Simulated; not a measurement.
**CH5GeN: single points with varied inputs**

How do the results and run time of CH5GeN respond when the settings are drawn wide?

Computed with an electronic-structure code, Gaussian basis. Level: the settings change from run to run.

### 1 The geometry

An earlier PBE0-D4 in a triple-zeta def2 set relaxation fixed the geometry.

8 atoms, charge 0, spin multiplicity 1.

Atoms are counted from 1 here; the program's logs count them from 0.

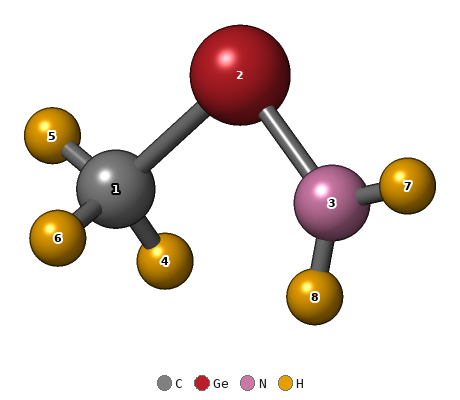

The geometry (carbon grey, germanium red, nitrogen pink, hydrogen amber); atoms are numbered from 1 in the order of the file.

### 2 B3LYP/cc-pVTZ

Set apart from the defaults: relativity set to scalar, high accuracy.

File in.yaml:

```yaml
crystal:
  periodic: [false, false, false]
  atoms:
    - {symbol: C, position_ang: [-0.661940, 0.861261, -0.597065]}
    - {symbol: Ge, position_ang: [1.191717, 0.622041, 0.118912]}
    - {symbol: N, position_ang: [0.922452, -1.068831, 0.733725]}
    - {symbol: H, position_ang: [-0.935736, 0.030513, -1.254252]}
    - {symbol: H, position_ang: [-0.759870, 1.794686, -1.153359]}
    - {symbol: H, position_ang: [-1.373346, 0.882748, 0.235157]}
    - {symbol: H, position_ang: [1.646563, -1.587998, 1.203184]}
    - {symbol: H, position_ang: [0.062460, -1.591520, 0.657898]}
basis:
  gaussian: {orbitals: cc-pVTZ}
hamiltonian: {xc: {name: B3LYP}, pseudopotentials: {relativity: scalar}}
accuracy: high
```

On the command line:

```console
> dft run in.yaml --threads 2 --pin off --events-out ev --progress --plain --max-ram 20480MiB --backend cpu
```

Log:

```text
Functional definition: B3LYP
  name "B3LYP"
  cite "Stephens, Devlin, Chabalowski & Frisch, J. Phys. Chem. 98, 11623 (1994) doi:10.1021/j100096a001"
  cite "Becke, Phys. Rev. A 38, 3098 (1988) doi:10.1103/PhysRevA.38.3098"
  cite "Lee, Yang & Parr, Phys. Rev. B 37, 785 (1988) doi:10.1103/PhysRevB.37.785"
  cite "Vosko, Wilk & Nusair, Can. J. Phys. 58, 1200 (1980) doi:10.1139/p80-159"
  parameter a0 = 0.2
  parameter ax = 0.72
  parameter ac = 0.81
  exchange = (1 - a0 - ax)*slater_x + ax*b88_x + a0*exact_x
  correlation = (1 - ac)*vwn_rpa_c + ac*lyp_c
3025 factors; integrals over basis functions are off by at most 4.2e-9 eV
mean field evaluation 1: about -59583.3646 eV, gradient 8.5e1 eV
mean field evaluation 2: about -59540.5879 eV, gradient 1.4e2 eV
mean field evaluation 4: about -59597.4780 eV, gradient 1.4e1 eV
mean field evaluation 8: about -59597.9827 eV, gradient 8.5e-1 eV
mean field evaluation 16: about -59597.9840 eV, gradient 9.2e-5 eV
mean field -59597.98404353 eV, -2190.1855166352 hartree, gradient 7.8e-8 eV, S^2 0.000000; 0 other end points of the search recorded, 0 dependent functions left out
reference -59597.98408120 eV, -2190.1855180196 hartree; 25, 25 occupied and 148, 148 virtual orbitals, 3025 factors
Total energy: -59597.98408120 eV, -2190.1855180196 hartree
Relativity: scalar
```

It took 11 s on 2 threads of AMD EPYC 7R13, shared host; peak memory 0.84 GiB.

### 3 r2SCANh/def2-SVPD

Set apart from the defaults: atoms shaken by 0.15 Å, density fitting with def2-universal-jkfit.

File in.yaml:

```yaml
crystal:
  periodic: [false, false, false]
  atoms:
    - {symbol: C, position_ang: [-0.941174, 0.844262, -0.490727]}
    - {symbol: Ge, position_ang: [1.034636, 0.649394, 0.403111]}
    - {symbol: N, position_ang: [0.849796, -1.186397, 0.878907]}
    - {symbol: H, position_ang: [-0.957260, 0.133048, -1.371063]}
    - {symbol: H, position_ang: [-0.785076, 1.989165, -1.106589]}
    - {symbol: H, position_ang: [-1.510650, 0.970315, 0.044052]}
    - {symbol: H, position_ang: [1.689885, -1.314958, 1.174709]}
    - {symbol: H, position_ang: [0.090025, -1.521192, 0.489729]}
basis:
  gaussian: {orbitals: def2-SVPD, fitting: {mean_field: def2-universal-jkfit}}
hamiltonian: {xc: {name: r2SCANh}}
output: {forces: true}
```

Same command.

Log:

```text
Functional definition: r2SCANh
  name "r2SCANh"
  cite "Bursch, Neugebauer, Ehlert & Grimme, J. Chem. Phys. 156, 134105 (2022) doi:10.1063/5.0086040"
  cite "Furness, Kaplan, Ning, Perdew & Sun, J. Phys. Chem. Lett. 11, 8208 (2020) doi:10.1021/acs.jpclett.0c02405"
  cite "Furness, Kaplan, Ning, Perdew & Sun, J. Phys. Chem. Lett. 11, 9248 (2020) doi:10.1021/acs.jpclett.0c03077"
  parent r2scan
  parameter a = 0.1
  parameter k0 = 0.174
  parameter k1 = 0.065
  parameter a1 = 4.9479
  exchange = (1 - a)*r2scan_x(k0 = k0, k1 = k1, a1 = a1) + a*exact_x
  correlation = r2scan_c
508 factors; integrals over basis functions are off by at most 3.8e-1 eV
mean field evaluation 1: about -59095.8008 eV, gradient 8.0e1 eV
mean field evaluation 2: about -59038.3369 eV, gradient 1.5e2 eV
mean field evaluation 4: about -59109.8972 eV, gradient 1.7e1 eV
mean field evaluation 8: about -59110.6273 eV, gradient 2.4e-1 eV
mean field evaluation 16: about -59110.6274 eV, gradient 3.9e-5 eV
mean field -59110.62739811 eV, -2172.2754902581 hartree, gradient 3.9e-5 eV, S^2 0.000000; 0 other end points of the search recorded, 0 dependent functions left out
the calculation of the forces begins
reference -59110.62740970 eV, -2172.2754906842 hartree; 25, 25 occupied and 93, 93 virtual orbitals, 508 factors
Total energy: -59110.62740970 eV, -2172.2754906842 hartree
Atom 0 at    -0.941174     0.844262    -0.490727 Å, force    22.721048    -0.762536   -20.657125 eV/Å
Atom 1 at     1.034636     0.649394     0.403111 Å, force    -1.811573    -0.641357    -0.275833 eV/Å
Atom 2 at     0.849796    -1.186397     0.878907 Å, force    -1.736956     7.569698    -0.610874 eV/Å
Atom 3 at    -0.957260     0.133048    -1.371063 Å, force    -0.681986     0.463779     1.338115 eV/Å
Atom 4 at    -0.785076     1.989165    -1.106589 Å, force    -0.538001    -3.238110     1.786984 eV/Å
Atom 5 at    -1.510650     0.970315     0.044052 Å, force   -20.079712     3.475091    18.040854 eV/Å
Atom 6 at     1.689885    -1.314958     1.174709 Å, force     6.154264    -3.288774     2.351585 eV/Å
Atom 7 at     0.090025    -1.521192     0.489729 Å, force    -4.027084    -3.577792    -1.973707 eV/Å
Dipole moment:     0.010546    -0.155810    -0.035563 e Å
```

It took 2.5 s on 2 threads of AMD EPYC 7R13, shared host.

Largest force 30.717 eV/Å, dipole 0.77 D.

### 4 r2SCAN50/aug-pcseg-2

Set apart from the defaults: D3(BJ) dispersion.

File in.yaml:

```yaml
crystal:
  periodic: [false, false, false]
  atoms:
    - {symbol: C, position_ang: [-0.661940, 0.861261, -0.597065]}
    - {symbol: Ge, position_ang: [1.191717, 0.622041, 0.118912]}
    - {symbol: N, position_ang: [0.922452, -1.068831, 0.733725]}
    - {symbol: H, position_ang: [-0.935736, 0.030513, -1.254252]}
    - {symbol: H, position_ang: [-0.759870, 1.794686, -1.153359]}
    - {symbol: H, position_ang: [-1.373346, 0.882748, 0.235157]}
    - {symbol: H, position_ang: [1.646563, -1.587998, 1.203184]}
    - {symbol: H, position_ang: [0.062460, -1.591520, 0.657898]}
basis:
  gaussian: {orbitals: aug-pcseg-2}
hamiltonian: {xc: {name: r2SCAN50}, dispersion: d3bj}
```

Launched as before.

Log:

```text
Warning: the engine holds no damping parameters fitted to this dispersion correction and functional, so the run takes those fitted to r2scan50 beside the three-body term, which d3bj leaves out (hamiltonian.dispersion, under Limitations)
Functional definition: r2SCAN50
  name "r2SCAN50"
  cite "Bursch, Neugebauer, Ehlert & Grimme, J. Chem. Phys. 156, 134105 (2022) doi:10.1063/5.0086040"
  cite "Furness, Kaplan, Ning, Perdew & Sun, J. Phys. Chem. Lett. 11, 8208 (2020) doi:10.1021/acs.jpclett.0c02405"
  cite "Furness, Kaplan, Ning, Perdew & Sun, J. Phys. Chem. Lett. 11, 9248 (2020) doi:10.1021/acs.jpclett.0c03077"
  parent r2scan
  parameter a = 0.5
  parameter k0 = 0.174
  parameter k1 = 0.065
  parameter a1 = 4.9479
  exchange = (1 - a)*r2scan_x(k0 = k0, k1 = k1, a1 = a1) + a*exact_x
  correlation = r2scan_c
1254 factors; their error is unknown
mean field evaluation 1: about -59115.5923 eV, gradient 6.6e1 eV
mean field evaluation 2: about -59111.7744 eV, gradient 7.4e1 eV
mean field evaluation 4: about -59124.5787 eV, gradient 3.6e0 eV
mean field evaluation 8: about -59124.6126 eV, gradient 4.8e-2 eV
mean field evaluation 16: about -59125.1733 eV, gradient 2.6e-5 eV
mean field -59125.17330518 eV, -2172.8100424834 hartree, gradient 2.7e-5 eV, S^2 0.000000; 0 other end points of the search recorded, 0 dependent functions left out
reference -59125.17331800 eV, -2172.8100429545 hartree; 25, 25 occupied and 241, 241 virtual orbitals, 1254 factors
Total energy: -59125.22200715 eV, -2172.8118322478 hartree
```

Run time: 7.5 s. Hardware: 2 threads of AMD EPYC 7R13, shared host; peak memory 0.57 GiB.

### 5 PBEsol/def2-mTZVP

Changes to in.yaml since step 4:

```diff
@@ -12,3 +12,3 @@
 basis:
-  gaussian: {orbitals: aug-pcseg-2}
-hamiltonian: {xc: {name: r2SCAN50}, dispersion: d3bj}
+  gaussian: {orbitals: def2-mTZVP}
+hamiltonian: {xc: {name: PBEsol}}
```

Launched as before.

Log:

```text
Functional definition: PBEsol
  name "PBEsol"
  cite "Perdew et al., Phys. Rev. Lett. 100, 136406 (2008) doi:10.1103/PhysRevLett.100.136406"
  cite "Perdew, Burke & Ernzerhof, Phys. Rev. Lett. 77, 3865 (1996) doi:10.1103/PhysRevLett.77.3865"
  parent pbesol
  exchange = pbesol_x
  correlation = pbesol_c
885 factors; their error is unknown
mean field evaluation 1: about -59045.5029 eV, gradient 9.7e1 eV
mean field evaluation 2: about -58971.4474 eV, gradient 1.7e2 eV
mean field evaluation 4: about -59062.6228 eV, gradient 2.6e1 eV
mean field evaluation 8: about -59064.1779 eV, gradient 1.1e-1 eV
mean field evaluation 16: about -59064.1318 eV, gradient 1.9e-4 eV
mean field -59064.13179845 eV, -2170.5668084866 hartree, gradient 1.7e-5 eV, S^2 0.000000; 0 other end points of the search recorded, 0 dependent functions left out
reference -59064.13183270 eV, -2170.5668097452 hartree; 25, 25 occupied and 64, 64 virtual orbitals, 885 factors
Total energy: -59064.13183270 eV, -2170.5668097452 hartree
```

It took 0.91 s on 2 threads of AMD EPYC 7R13, shared host.

### 6 B3LYP5/pcseg-2

Changes to in.yaml since step 5:

```diff
@@ -12,3 +12,4 @@
 basis:
-  gaussian: {orbitals: def2-mTZVP}
-hamiltonian: {xc: {name: PBEsol}}
+  gaussian: {orbitals: pcseg-2}
+hamiltonian: {xc: {name: B3LYP5}}
+output: {forces: true}
```

Launched as before.

Log:

```text
Functional definition: B3LYP5
  name "B3LYP5"
  cite "Stephens, Devlin, Chabalowski & Frisch, J. Phys. Chem. 98, 11623 (1994) doi:10.1021/j100096a001"
  cite "Becke, Phys. Rev. A 38, 3098 (1988) doi:10.1103/PhysRevA.38.3098"
  cite "Lee, Yang & Parr, Phys. Rev. B 37, 785 (1988) doi:10.1103/PhysRevB.37.785"
  cite "Vosko, Wilk & Nusair, Can. J. Phys. 58, 1200 (1980) doi:10.1139/p80-159"
  parameter a0 = 0.2
  parameter ax = 0.72
  parameter ac = 0.81
  exchange = (1 - a0 - ax)*slater_x + ax*b88_x + a0*exact_x
  correlation = (1 - ac)*vwn5_c + ac*lyp_c
952 factors; their error is unknown
mean field evaluation 1: about -59109.1984 eV, gradient 8.9e1 eV
mean field evaluation 2: about -59063.0464 eV, gradient 1.4e2 eV
mean field evaluation 4: about -59124.7738 eV, gradient 1.6e1 eV
mean field evaluation 8: about -59125.3468 eV, gradient 1.8e-1 eV
mean field evaluation 16: about -59125.5086 eV, gradient 2.6e-4 eV
mean field -59125.50858481 eV, -2172.8223637826 hartree, gradient 6.2e-5 eV, S^2 0.000000; 0 other end points of the search recorded, 0 dependent functions left out
the calculation of the forces begins
reference -59125.50883304 eV, -2172.8223729050 hartree; 25, 25 occupied and 148, 148 virtual orbitals, 952 factors
Total energy: -59125.50883304 eV, -2172.8223729050 hartree
Atom 0 at    -0.661940     0.861261    -0.597065 Å, force    -0.272117     0.057556    -0.112927 eV/Å
Atom 1 at     1.191717     0.622041     0.118912 Å, force     0.272238     0.288708    -0.028693 eV/Å
Atom 2 at     0.922452    -1.068831     0.733725 Å, force    -0.008318    -0.281777     0.113987 eV/Å
Atom 3 at    -0.935736     0.030513    -1.254252 Å, force     0.003825     0.037209     0.019094 eV/Å
Atom 4 at    -0.759870     1.794686    -1.153359 Å, force    -0.003701    -0.038596     0.019313 eV/Å
Atom 5 at    -1.373346     0.882748     0.235157 Å, force     0.019537     0.007711    -0.035302 eV/Å
Atom 6 at     1.646563    -1.587998     1.203184 Å, force     0.001089    -0.033265     0.014317 eV/Å
Atom 7 at     0.062460    -1.591520     0.657898 Å, force    -0.012552    -0.037545     0.010211 eV/Å
Dipole moment:    -0.125782    -0.237053     0.058642 e Å
```

Run time: 3.3 s. Hardware: 2 threads of AMD EPYC 7R13, shared host.

Largest force 0.398 eV/Å, dipole 1.32 D.

[end of part 1 of 2]
